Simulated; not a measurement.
# H₂ClO (doublet): HSE06, B2PLYP, RPA-PBE over a scan of the distance Cl1–H2 along a hydrogen transfer, cc-pVDZ

Aim: run H₂ClO (doublet) with these functionals over a scan of the distance Cl1–H2 along a hydrogen transfer, and hold them against the top wave-function level at the same points.

Method: cc-pVDZ, all electrons in the functionals, frozen cores in the correlation of double hybrids and RPA; program: unnamed code, Gaussian basis.

Plan: HSE06, B2PLYP, RPA-PBE, at 1.189 Å; 1.279 Å; 1.318 Å; 1.358 Å; 1.398 Å; 1.437 Å; 1.477 Å; 1.516 Å; 1.556 Å.

10 further runs of the same task are left out: 2 for a mislabelled method, 2 for a known fault of the program, 4 that didn't finish, 2 set aside as unsound or not needed.

## (1) The system

The geometry derives from fragments relaxed apart (PBE0/def2-TZVP) and kept rigid, so it is no stationary point. A hydrogen atom is moved between rigid fragments.

4 atoms, charge 0, spin multiplicity 2.

Atoms are counted from 1 here; the program's logs count them from 0.

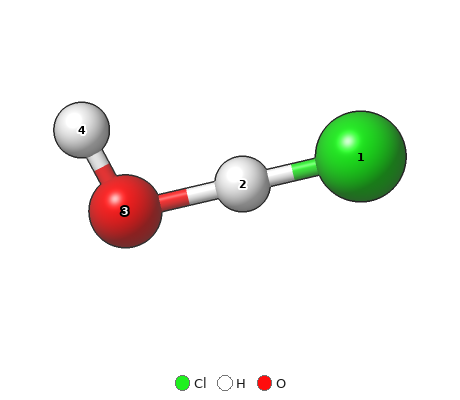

The structure; chlorine green, hydrogen white, oxygen red; atoms are numbered from 1 in the order of the file.

No dispersion term is added. HSE06 is the plane-wave form.

The geometry shown and the zero of energy belong to the point 1.279 Å. The yardstick, UCCSDT(Q), and other wave-function levels (R restricted, U unrestricted, valence and pair active spaces) come from earlier runs.

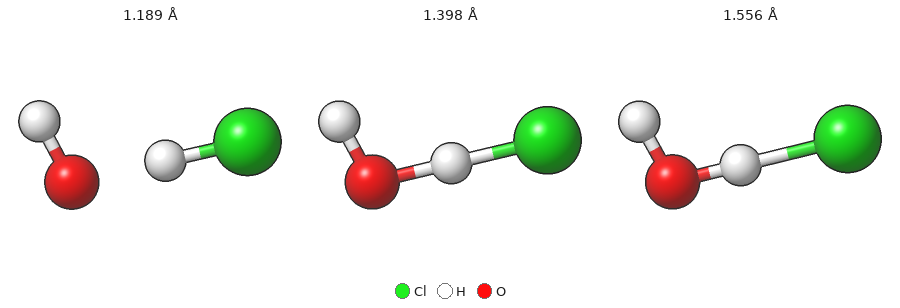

Three points of the scan; sticks are drawn by distance.

## (2) HSE06, 1.189 Å

Input file in.yaml:

```yaml
crystal:
  periodic: [false, false, false]
  atoms:
    - {symbol: Cl, position_ang: [-0.837001, 0.017719, 0.000000]}
    - {symbol: H, position_ang: [0.351999, 0.017719, 0.000000]}
    - {symbol: O, position_ang: [1.708999, 0.017719, 0.000000]}
    - {symbol: H, position_ang: [1.960858, -0.922231, 0.000000]}
basis:
  gaussian: {orbitals: cc-pVDZ}
magnetization: {spin_polarized: true, initial_magnetization: 1}
hamiltonian: {xc: {name: HSE06}}
```

Run with:

```bash
> dft run in.yaml --threads 1 --pin off --events-out ev --progress --plain --max-ram 2393MiB
```

The program printed (excerpt; [...] marks lines left out):

```text
Functional definition: HSE06
  name "HSE06"
  cite "Heyd, Scuseria & Ernzerhof, J. Chem. Phys. 118, 8207 (2003) doi:10.1063/1.1564060"
  cite "Krukau, Vydrov, Izmaylov & Scuseria, J. Chem. Phys. 125, 224106 (2006) doi:10.1063/1.2404663"
  cite "Heyd & Scuseria, J. Chem. Phys. 120, 7274 (2004) doi:10.1063/1.1668634"
  cite "Ernzerhof & Perdew, J. Chem. Phys. 109, 3313 (1998) doi:10.1063/1.476928"
  cite "Perdew, Burke & Ernzerhof, Phys. Rev. Lett. 77, 3865 (1996) doi:10.1103/PhysRevLett.77.3865"
  parent pbe
[...]
  # The whole range is PBE's own exchange, as in plane waves. The composition of these papers is wPBEh.
[...]
410 factors; integrals over basis functions are off by at most 1.5e-3 eV
36 factors; integrals over basis functions are off by at most 1.6e-6 eV
[...]
mean field -14592.91441030 eV, -536.2797131460 hartree, gradient 3.8e-6 eV, S^2 0.753888; 2 other end points of the search recorded, 0 dependent functions left out
reference -14592.91442876 eV, -536.2797138244 hartree; 14, 13 occupied and 28, 29 virtual orbitals, 410 factors
Total energy: -14592.91442876 eV, -536.2797138244 hartree
```

Wall time 3.6 s (1 thread of Arm Neoverse V2, shared host).

From the report: ⟨S²⟩ of the determinant 0.754 (pure doublet: 0.75).

## (3) HSE06, 1.279 Å

Input file in.yaml:

```yaml
crystal:
  periodic: [false, false, false]
  atoms:
    - {symbol: Cl, position_ang: [-0.838694, 0.017719, 0.000000]}
    - {symbol: H, position_ang: [0.440106, 0.017719, 0.000000]}
    - {symbol: O, position_ang: [1.707306, 0.017719, 0.000000]}
    - {symbol: H, position_ang: [1.959165, -0.922231, 0.000000]}
basis:
  gaussian: {orbitals: cc-pVDZ}
magnetization: {spin_polarized: true, initial_magnetization: 1}
hamiltonian: {xc: {name: HSE06}}
```

Launched as before.

The program printed (excerpt; [...] marks lines left out):

```text
Functional definition: HSE06
  name "HSE06"
  cite "Heyd, Scuseria & Ernzerhof, J. Chem. Phys. 118, 8207 (2003) doi:10.1063/1.1564060"
  cite "Krukau, Vydrov, Izmaylov & Scuseria, J. Chem. Phys. 125, 224106 (2006) doi:10.1063/1.2404663"
  cite "Heyd & Scuseria, J. Chem. Phys. 120, 7274 (2004) doi:10.1063/1.1668634"
  cite "Ernzerhof & Perdew, J. Chem. Phys. 109, 3313 (1998) doi:10.1063/1.476928"
[...]
412 factors; integrals over basis functions are off by at most 1.4e-3 eV
36 factors; integrals over basis functions are off by at most 1.6e-6 eV
[...]
mean field -14593.25521991 eV, -536.2922376679 hartree, gradient 2.3e-6 eV, S^2 0.755679; 2 other end points of the search recorded, 0 dependent functions left out
reference -14593.25523835 eV, -536.2922383455 hartree; 14, 13 occupied and 28, 29 virtual orbitals, 412 factors
Total energy: -14593.25523835 eV, -536.2922383455 hartree
```

It took 3.5 s on 1 thread of Arm Neoverse V2, shared host.

From the report: ⟨S²⟩ of the determinant 0.756 (pure doublet: 0.75).

## (4) HSE06, 1.318 Å

Input file in.yaml:

```yaml
crystal:
  periodic: [false, false, false]
  atoms:
    - {symbol: Cl, position_ang: [-0.839432, 0.017719, 0.000000]}
    - {symbol: H, position_ang: [0.478568, 0.017719, 0.000000]}
    - {symbol: O, position_ang: [1.706568, 0.017719, 0.000000]}
    - {symbol: H, position_ang: [1.958426, -0.922231, 0.000000]}
basis:
  gaussian: {orbitals: cc-pVDZ}
magnetization: {spin_polarized: true, initial_magnetization: 1}
hamiltonian: {xc: {name: HSE06}}
```

Same command.

The program printed (excerpt; [...] marks lines left out):

```text
Functional definition: HSE06
  name "HSE06"
  cite "Heyd, Scuseria & Ernzerhof, J. Chem. Phys. 118, 8207 (2003) doi:10.1063/1.1564060"
  cite "Krukau, Vydrov, Izmaylov & Scuseria, J. Chem. Phys. 125, 224106 (2006) doi:10.1063/1.2404663"
  cite "Heyd & Scuseria, J. Chem. Phys. 120, 7274 (2004) doi:10.1063/1.1668634"
  cite "Ernzerhof & Perdew, J. Chem. Phys. 109, 3313 (1998) doi:10.1063/1.476928"
[...]
414 factors; integrals over basis functions are off by at most 1.4e-3 eV
36 factors; integrals over basis functions are off by at most 1.6e-6 eV
[...]
mean field -14593.34510236 eV, -536.2955407871 hartree, gradient 6.2e-6 eV, S^2 0.756518; 2 other end points of the search recorded, 0 dependent functions left out
reference -14593.34512080 eV, -536.2955414648 hartree; 14, 13 occupied and 28, 29 virtual orbitals, 414 factors
Total energy: -14593.34512080 eV, -536.2955414648 hartree
```

It took 3.7 s on 1 thread of Arm Neoverse V2, shared host.

From the report: ⟨S²⟩ of the determinant 0.757 (pure doublet: 0.75).

From 1.279 Å: -8.7 kJ/mol.

## (5) HSE06, 1.358 Å

Input file in.yaml:

```yaml
crystal:
  periodic: [false, false, false]
  atoms:
    - {symbol: Cl, position_ang: [-0.840187, 0.017719, 0.000000]}
    - {symbol: H, position_ang: [0.517813, 0.017719, 0.000000]}
    - {symbol: O, position_ang: [1.705813, 0.017719, 0.000000]}
    - {symbol: H, position_ang: [1.957672, -0.922231, 0.000000]}
basis:
  gaussian: {orbitals: cc-pVDZ}
magnetization: {spin_polarized: true, initial_magnetization: 1}
hamiltonian: {xc: {name: HSE06}}
```

Same command.

The program printed (excerpt; [...] marks lines left out):

```text
Functional definition: HSE06
  name "HSE06"
  cite "Heyd, Scuseria & Ernzerhof, J. Chem. Phys. 118, 8207 (2003) doi:10.1063/1.1564060"
  cite "Krukau, Vydrov, Izmaylov & Scuseria, J. Chem. Phys. 125, 224106 (2006) doi:10.1063/1.2404663"
  cite "Heyd & Scuseria, J. Chem. Phys. 120, 7274 (2004) doi:10.1063/1.1668634"
  cite "Ernzerhof & Perdew, J. Chem. Phys. 109, 3313 (1998) doi:10.1063/1.476928"
[...]
411 factors; integrals over basis functions are off by at most 1.6e-3 eV
36 factors; integrals over basis functions are off by at most 1.6e-6 eV
[...]
mean field -14593.41931068 eV, -536.2982678925 hartree, gradient 1.9e-6 eV, S^2 0.757207; 5 other end points of the search recorded, 0 dependent functions left out
reference -14593.41932913 eV, -536.2982685707 hartree; 14, 13 occupied and 28, 29 virtual orbitals, 411 factors
Total energy: -14593.41932913 eV, -536.2982685707 hartree
```

Run time: 3.6 s. Hardware: 1 thread of Arm Neoverse V2, shared host.

From the report: ⟨S²⟩ of the determinant 0.757 (pure doublet: 0.75).

From 1.279 Å: -15.8 kJ/mol.

## (6) HSE06, 1.398 Å

Input file in.yaml:

```yaml
crystal:
  periodic: [false, false, false]
  atoms:
    - {symbol: Cl, position_ang: [-0.840941, 0.017719, 0.000000]}
    - {symbol: H, position_ang: [0.557059, 0.017719, 0.000000]}
    - {symbol: O, position_ang: [1.705059, 0.017719, 0.000000]}
    - {symbol: H, position_ang: [1.956918, -0.922231, 0.000000]}
basis:
  gaussian: {orbitals: cc-pVDZ}
magnetization: {spin_polarized: true, initial_magnetization: 1}
hamiltonian: {xc: {name: HSE06}}
```

Launched as before.

The program printed (excerpt; [...] marks lines left out):

```text
Functional definition: HSE06
  name "HSE06"
  cite "Heyd, Scuseria & Ernzerhof, J. Chem. Phys. 118, 8207 (2003) doi:10.1063/1.1564060"
  cite "Krukau, Vydrov, Izmaylov & Scuseria, J. Chem. Phys. 125, 224106 (2006) doi:10.1063/1.2404663"
  cite "Heyd & Scuseria, J. Chem. Phys. 120, 7274 (2004) doi:10.1063/1.1668634"
  cite "Ernzerhof & Perdew, J. Chem. Phys. 109, 3313 (1998) doi:10.1063/1.476928"
[...]
411 factors; integrals over basis functions are off by at most 1.6e-3 eV
36 factors; integrals over basis functions are off by at most 1.6e-6 eV
[...]
mean field -14593.48422297 eV, -536.3006533754 hartree, gradient 7.5e-6 eV, S^2 0.757564; 6 other end points of the search recorded, 0 dependent functions left out
reference -14593.48424145 eV, -536.3006540543 hartree; 14, 13 occupied and 28, 29 virtual orbitals, 411 factors
Total energy: -14593.48424145 eV, -536.3006540543 hartree
```

It took 3.5 s on 1 thread of Arm Neoverse V2, shared host.

From the report: ⟨S²⟩ of the determinant 0.758 (pure doublet: 0.75).

From 1.279 Å: -22.1 kJ/mol.

## (7) HSE06, 1.437 Å

Input file in.yaml:

```yaml
crystal:
  periodic: [false, false, false]
  atoms:
    - {symbol: Cl, position_ang: [-0.841676, 0.017719, 0.000000]}
    - {symbol: H, position_ang: [0.595324, 0.017719, 0.000000]}
    - {symbol: O, position_ang: [1.704324, 0.017719, 0.000000]}
    - {symbol: H, position_ang: [1.956183, -0.922231, 0.000000]}
basis:
  gaussian: {orbitals: cc-pVDZ}
magnetization: {spin_polarized: true, initial_magnetization: 1}
hamiltonian: {xc: {name: HSE06}}
```

The command is unchanged.

The program printed (excerpt; [...] marks lines left out):

```text
Functional definition: HSE06
  name "HSE06"
  cite "Heyd, Scuseria & Ernzerhof, J. Chem. Phys. 118, 8207 (2003) doi:10.1063/1.1564060"
  cite "Krukau, Vydrov, Izmaylov & Scuseria, J. Chem. Phys. 125, 224106 (2006) doi:10.1063/1.2404663"
  cite "Heyd & Scuseria, J. Chem. Phys. 120, 7274 (2004) doi:10.1063/1.1668634"
  cite "Ernzerhof & Perdew, J. Chem. Phys. 109, 3313 (1998) doi:10.1063/1.476928"
[...]
411 factors; integrals over basis functions are off by at most 1.6e-3 eV
36 factors; integrals over basis functions are off by at most 1.6e-6 eV
[...]
mean field -14593.54190230 eV, -536.3027730514 hartree, gradient 5.9e-6 eV, S^2 0.757496; 6 other end points of the search recorded, 0 dependent functions left out
reference -14593.54192081 eV, -536.3027737316 hartree; 14, 13 occupied and 28, 29 virtual orbitals, 411 factors
Total energy: -14593.54192081 eV, -536.3027737316 hartree
```

Run time: 3.5 s. Hardware: 1 thread of Arm Neoverse V2, shared host.

From the report: ⟨S²⟩ of the determinant 0.757 (pure doublet: 0.75).

From 1.279 Å: -27.7 kJ/mol.

## (8) HSE06, 1.477 Å

Input file in.yaml:

```yaml
crystal:
  periodic: [false, false, false]
  atoms:
    - {symbol: Cl, position_ang: [-0.842430, 0.017719, 0.000000]}
    - {symbol: H, position_ang: [0.634570, 0.017719, 0.000000]}
    - {symbol: O, position_ang: [1.703570, 0.017719, 0.000000]}
    - {symbol: H, position_ang: [1.955429, -0.922231, 0.000000]}
basis:
  gaussian: {orbitals: cc-pVDZ}
magnetization: {spin_polarized: true, initial_magnetization: 1}
hamiltonian: {xc: {name: HSE06}}
```

Launched as before.

The program printed (excerpt; [...] marks lines left out):

```text
Functional definition: HSE06
  name "HSE06"
  cite "Heyd, Scuseria & Ernzerhof, J. Chem. Phys. 118, 8207 (2003) doi:10.1063/1.1564060"
  cite "Krukau, Vydrov, Izmaylov & Scuseria, J. Chem. Phys. 125, 224106 (2006) doi:10.1063/1.2404663"
  cite "Heyd & Scuseria, J. Chem. Phys. 120, 7274 (2004) doi:10.1063/1.1668634"
  cite "Ernzerhof & Perdew, J. Chem. Phys. 109, 3313 (1998) doi:10.1063/1.476928"
[...]
411 factors; integrals over basis functions are off by at most 1.6e-3 eV
36 factors; integrals over basis functions are off by at most 1.6e-6 eV
[...]
mean field -14593.59333165 eV, -536.3046630452 hartree, gradient 8.9e-6 eV, S^2 0.757019; 5 other end points of the search recorded, 0 dependent functions left out
reference -14593.59335020 eV, -536.3046637269 hartree; 14, 13 occupied and 28, 29 virtual orbitals, 411 factors
Total energy: -14593.59335020 eV, -536.3046637269 hartree
```

It took 3.4 s on 1 thread of Arm Neoverse V2, shared host.

From the report: ⟨S²⟩ of the determinant 0.757 (pure doublet: 0.75).

From 1.279 Å: -32.6 kJ/mol.

## (9) HSE06, 1.516 Å

Input file in.yaml:

```yaml
crystal:
  periodic: [false, false, false]
  atoms:
    - {symbol: Cl, position_ang: [-0.843165, 0.017719, 0.000000]}
    - {symbol: H, position_ang: [0.672835, 0.017719, 0.000000]}
    - {symbol: O, position_ang: [1.702835, 0.017719, 0.000000]}
    - {symbol: H, position_ang: [1.954694, -0.922231, 0.000000]}
basis:
  gaussian: {orbitals: cc-pVDZ}
magnetization: {spin_polarized: true, initial_magnetization: 1}
hamiltonian: {xc: {name: HSE06}}
```

The command is unchanged.

The program printed (excerpt; [...] marks lines left out):

```text
Functional definition: HSE06
  name "HSE06"
  cite "Heyd, Scuseria & Ernzerhof, J. Chem. Phys. 118, 8207 (2003) doi:10.1063/1.1564060"
  cite "Krukau, Vydrov, Izmaylov & Scuseria, J. Chem. Phys. 125, 224106 (2006) doi:10.1063/1.2404663"
  cite "Heyd & Scuseria, J. Chem. Phys. 120, 7274 (2004) doi:10.1063/1.1668634"
  cite "Ernzerhof & Perdew, J. Chem. Phys. 109, 3313 (1998) doi:10.1063/1.476928"
[...]
410 factors; integrals over basis functions are off by at most 1.5e-3 eV
36 factors; integrals over basis functions are off by at most 1.6e-6 eV
[...]
mean field -14593.62859200 eV, -536.3059588393 hartree, gradient 3.7e-6 eV, S^2 0.756278; 5 other end points of the search recorded, 0 dependent functions left out
reference -14593.62861060 eV, -536.3059595228 hartree; 14, 13 occupied and 28, 29 virtual orbitals, 410 factors
Total energy: -14593.62861060 eV, -536.3059595228 hartree
```

It took 3.5 s on 1 thread of Arm Neoverse V2, shared host.

From the report: ⟨S²⟩ of the determinant 0.756 (pure doublet: 0.75).

From 1.279 Å: -36.0 kJ/mol.

## (10) HSE06, 1.556 Å

Input file in.yaml:

```yaml
crystal:
  periodic: [false, false, false]
  atoms:
    - {symbol: Cl, position_ang: [-0.843919, 0.017719, 0.000000]}
    - {symbol: H, position_ang: [0.712081, 0.017719, 0.000000]}
    - {symbol: O, position_ang: [1.702081, 0.017719, 0.000000]}
    - {symbol: H, position_ang: [1.953940, -0.922231, 0.000000]}
basis:
  gaussian: {orbitals: cc-pVDZ}
magnetization: {spin_polarized: true, initial_magnetization: 1}
hamiltonian: {xc: {name: HSE06}}
```

Launched as before.

The program printed (excerpt; [...] marks lines left out):

```text
Functional definition: HSE06
  name "HSE06"
  cite "Heyd, Scuseria & Ernzerhof, J. Chem. Phys. 118, 8207 (2003) doi:10.1063/1.1564060"
  cite "Krukau, Vydrov, Izmaylov & Scuseria, J. Chem. Phys. 125, 224106 (2006) doi:10.1063/1.2404663"
  cite "Heyd & Scuseria, J. Chem. Phys. 120, 7274 (2004) doi:10.1063/1.1668634"
  cite "Ernzerhof & Perdew, J. Chem. Phys. 109, 3313 (1998) doi:10.1063/1.476928"
[...]
410 factors; integrals over basis functions are off by at most 1.4e-3 eV
36 factors; integrals over basis functions are off by at most 1.6e-6 eV
[...]
mean field -14593.63623331 eV, -536.3062396521 hartree, gradient 9.5e-6 eV, S^2 0.755403; 5 other end points of the search recorded, 0 dependent functions left out
reference -14593.63625196 eV, -536.3062403375 hartree; 14, 13 occupied and 28, 29 virtual orbitals, 410 factors
Total energy: -14593.63625196 eV, -536.3062403375 hartree
```

Wall time 3.7 s (1 thread of Arm Neoverse V2, shared host).

From the report: ⟨S²⟩ of the determinant 0.755 (pure doublet: 0.75).

From 1.279 Å: -36.8 kJ/mol.

[end of part 1 of 3]
